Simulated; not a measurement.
# Density of states of Ge₃N₄ by PBE, r²SCAN and LDA

Ge₃N₄ (space group P6₃/m, No. 176), with a = 8.051 Å and c = 3.084 Å. The same cell was run with PBE, r²SCAN and LDA. Each set counts from its own valence-band top. Curves are smoothed (Gaussian, σ = 0.1 eV).

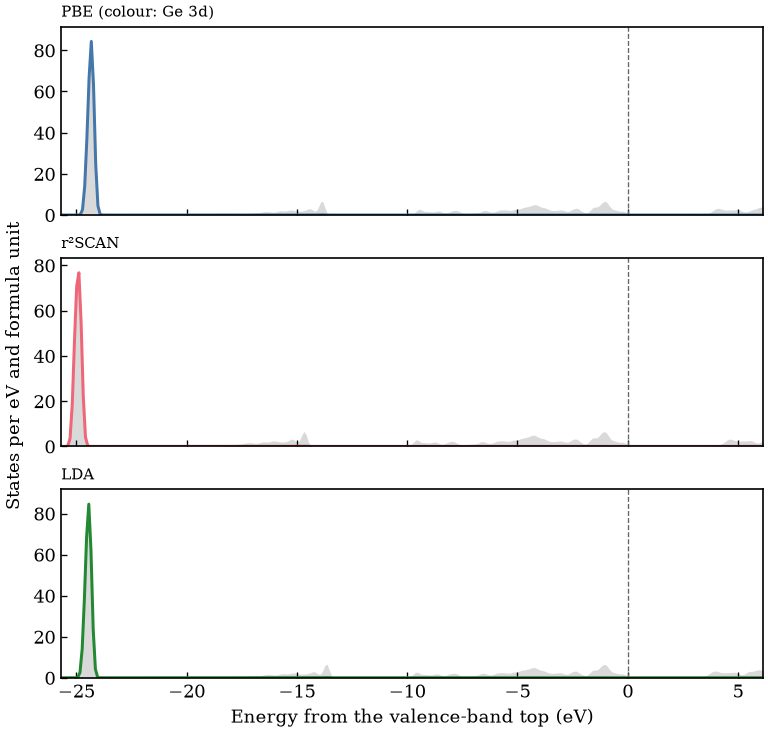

Means are taken over the group of filled bands that holds most of a shell.

| level | gap (eV) | mean energy of filled Ge 3d (eV) | mean energy of filled N 2p (eV) |
| --- | --- | --- | --- |
| PBE | 2.16 | −24.35 | −3.67 |
| r²SCAN | 2.63 | −24.93 | −3.75 |
| LDA | 2.13 | −24.46 | −3.71 |

r²SCAN gives the widest gap, 2.63 eV, and LDA the narrowest, 2.13 eV. Counted from the valence-band top, the filled Ge 3d states lie at −24.35 eV on average with PBE and at −24.93 eV with r²SCAN.

Whether Ge₃N₄ takes this structure at room conditions isn't tested here.

Values given without a source come from calculations.

Run times and hardware (SCF, bands and DOS, Ge3N4, 14 atoms, k-mesh 3×3×8, dense mesh 6×6×12), all on 4 threads of AMD EPYC 9R45 (Zen 5), shared host:

| level | cutoff | wall time |
| --- | --- | --- |
| PBE | 420 eV | 14 s |
| r2SCAN | 500 eV | 15 s |
| LDA | 420 eV | 8.4 s |
